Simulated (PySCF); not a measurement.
# BLYP/def2-SVPD run of BNH2Cl2 (SMILES NB(Cl)Cl)

Aim: the vertical ionisation energy of BNH2Cl2 at BLYP/def2-SVPD, from 2 runs. Input form: a Python script.

The results are computed with PySCF 2.14.0.

4 further runs of the same task are left out: 4 set aside as unsound or not needed.

## 1. The system as given

BNH2Cl2 has 6 atoms, charge 0, and is taken as a singlet. SMILES: `NB(Cl)Cl`. The shape is that of a PBE0-D4/def2-TZVP optimisation.

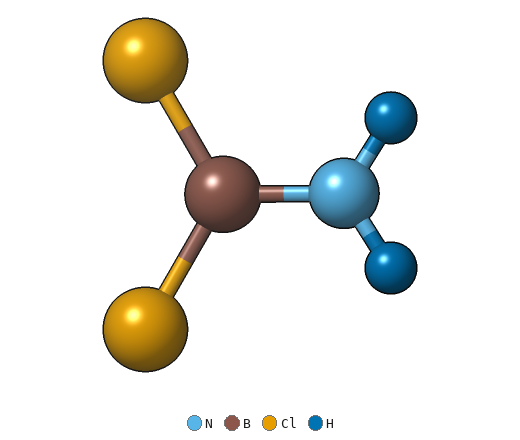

The structure, seen from a chosen angle (nitrogen blue, boron brown, chlorine amber, hydrogen blue).

## 2. A single-point energy at BLYP/def2-SVPD

Contents of calc.py:

```python
# NB(Cl)Cl
from pyscf import gto, dft

mol = gto.Mole()
mol.atom = '''
N      0.906124     1.015728     0.667451
B     -0.621720    -0.756835    -0.499644
Cl    -3.851640    -0.123777    -0.992106
Cl     0.647987    -3.664368    -1.504789
H      2.755788     0.715639     0.977555
H      0.243208     2.692860     1.263849
'''
mol.max_memory = 1860
mol.verbose = 3
mol.unit = 'bohr'
mol.basis = 'def2-svpd'
mol.build()

mf = dft.RKS(mol, xc='blyp')
mf.grids.level = 4
mf.conv_tol = 1e-10
mf.kernel()
if not mf.converged:
    mf = mf.newton().run(mf.mo_coeff, mf.mo_occ)

e_final = mf.e_tot
print('Final energy', e_final)
```

Started as:

```console
$ OMP_NUM_THREADS=1 python calc.py
```

Output:

```text
converged SCF energy = -1000.97469214946
Final energy -1000.9746921494641
```

It took 14 s on 1 thread of Arm Neoverse V1, shared host; peak memory 0.57 GiB.

## 3. The doublet cation at the same level

Contents of calc.py:

```python
from pyscf import gto, dft

mol = gto.M(
    atom='''
N    0.479500   0.537500   0.353200
B   -0.329000  -0.400500  -0.264400
Cl  -2.038200  -0.065500  -0.525000
Cl   0.342900  -1.939100  -0.796300
H    1.458300   0.378700   0.517300
H    0.128700   1.425000   0.668800
''',
    spin=1,
    charge=1,
    verbose=4,
    basis='def2-svpd',
    max_memory=1860,
)

ks = dft.UKS(mol, xc='blyp')
ks.conv_tol = 1e-10
ks.grids.level = 4
ks.kernel()
if not ks.converged:
    ks = ks.newton().run(ks.mo_coeff, ks.mo_occ)

etot = ks.e_tot
print('E(%s) = %.9f' % ('BLYP', etot))
```

Started as:

```console
$ OMP_NUM_THREADS=1 python calc.py
```

Output:

```text
PySCF version 2.14.0

[INPUT] num. atoms = 6
[INPUT] num. electrons = 47
[INPUT] charge = 1
[INPUT] spin (= nelec alpha-beta = 2S) = 1
[INPUT] symmetry False subgroup None
[INPUT] Mole.unit = angstrom
[INPUT] Symbol           X                Y                Z      unit          X                Y                Z       unit  Magmom
[INPUT]  1 N      0.479500000000   0.537500000000   0.353200000000 AA    0.906123676729   1.015727791954   0.667451267196 Bohr   0.0
[INPUT]  2 B     -0.329000000000  -0.400500000000  -0.264400000000 AA   -0.621719894982  -0.756835312888  -0.499643587335 Bohr   0.0
[INPUT]  3 Cl    -2.038200000000  -0.065500000000  -0.525000000000 AA   -3.851639787089  -0.123777061159  -0.992106215397 Bohr   0.0
[INPUT]  4 Cl     0.342900000000  -1.939100000000  -0.796300000000 AA    0.647987088113  -3.664367928144  -1.504788912991 Bohr   0.0
[INPUT]  5 H      1.458300000000   0.378700000000   0.517300000000 AA    2.755787607453   0.715639283373   0.977555324238 Bohr   0.0
[INPUT]  6 H      0.128700000000   1.425000000000   0.668800000000 AA    0.243207752232   2.692859727505   1.263848832109 Bohr   0.0

nuclear repulsion = 182.134356844609
number of shells = 46
number of NR pGTOs = 170
number of NR cGTOs = 110
basis = def2-svpd
ecp = {}

[... 63 lines left out ...]
[... the frontier-level lines of each cycle are left out ...]
[... 1 line left out ...]
[... 49 lines left out ...]
[... 1 line left out ...]
[... 2 lines left out ...]
SCF not converged.
SCF energy = -1000.54004026353 after 50 cycles  <S^2> = 0.75643552  2S+1 = 2.0064252
[... 25 lines left out ...]
becke partition: Becke, JCP 88, 2547 (1988); DOI:10.1063/1.454033
pruning grids: <function nwchem_prune>
grids dens level: 4
symmetrized grids: False
atomic radii adjust function: <function treutler_atomic_radii_adjust>
small_rho_cutoff = 0
******** <class 'pyscf.dft.uks.UKS'> Newton solver flags ********
SCF tol = 1e-10
conv_tol_grad = None
max. SCF cycles = 50
direct_scf = True
direct_scf_tol = 1e-13
max_cycle_inner = 12
max_stepsize = 0.05
ah_start_tol = 1e+09
ah_level_shift = 0
ah_conv_tol = 1e-12
ah_lindep = 1e-14
ah_start_cycle = 1
ah_max_cycle = 40
ah_grad_trust_region = 2.5
kf_interval = 4
kf_trust_region = 5
canonicalization = True
Set conv_tol_grad to 1e-05
Initial guess E= -1000.54004026353  |g|= 0.248688
macro= 0  E= -1000.56790886186  delta_E= -0.0278686  |g|= 0.0705683  3 KF 20 JK
macro= 1  E= -1000.58273941183  delta_E= -0.0148305  |g|= 0.0712049  3 KF 20 JK
macro= 2  E= -1000.59352541761  delta_E= -0.010786  |g|= 0.0693368  3 KF 20 JK
macro= 3  E= -1000.59514266582  delta_E= -0.00161725  |g|= 0.00640553  3 KF 11 JK
macro= 4  E= -1000.59529246156  delta_E= -0.000149796  |g|= 0.00229004  3 KF 10 JK
macro= 5  E= -1000.59529371301  delta_E= -1.25145e-06  |g|= 9.04133e-05  2 KF 10 JK
macro= 6  E= -1000.59529371301  delta_E= 9.09495e-13  |g|= 3.27362e-06  1 KF 2 JK
Canonicalize SCF orbitals
macro X = 7  E=-1000.59529371301  |g|= 3.27362e-06  total 19 KF 101 JK
converged SCF energy = -1000.59529371301  <S^2> = 0.75449228  2S+1 = 2.0044872
E(BLYP) = -1000.595293713
```

Run time: 4.6 min. Hardware: 1 thread of Arm Neoverse V1, shared host; peak memory 0.75 GiB.

## 4. Outcome

Level: BLYP/def2-SVPD.

| quantity | value |
| --- | --- |
| singlet BNH2Cl2: total energy | -1000.97469 Eh |
| singlet BNH2Cl2: dipole moment | 2.79 D |
| singlet BNH2Cl2: HOMO energy | -7.14 eV |
| singlet BNH2Cl2: LUMO energy | -0.84 eV |
| singlet BNH2Cl2: HOMO–LUMO gap | 6.30 eV |
| doublet cation: total energy | -1000.59529 Eh |
| doublet cation: HOMO energy (highest over α and β) | -13.49 eV |
| doublet cation: LUMO energy (lowest over α and β) | -13.48 eV |
| doublet cation: ⟨S²⟩ | 0.754 |
| vertical ionisation energy (to the doublet cation) | 10.324 eV |

**Reading.** The vertical ionisation energy comes to 10.32 eV (238 kcal/mol). −ε(HOMO) before ionisation, 7.14 eV, is 3.18 eV below this ionisation energy. Mulliken charges (singlet BNH2Cl2) run from -0.35 on Cl4 to +0.53 on N1; in a basis this large or diffuse they mean little.
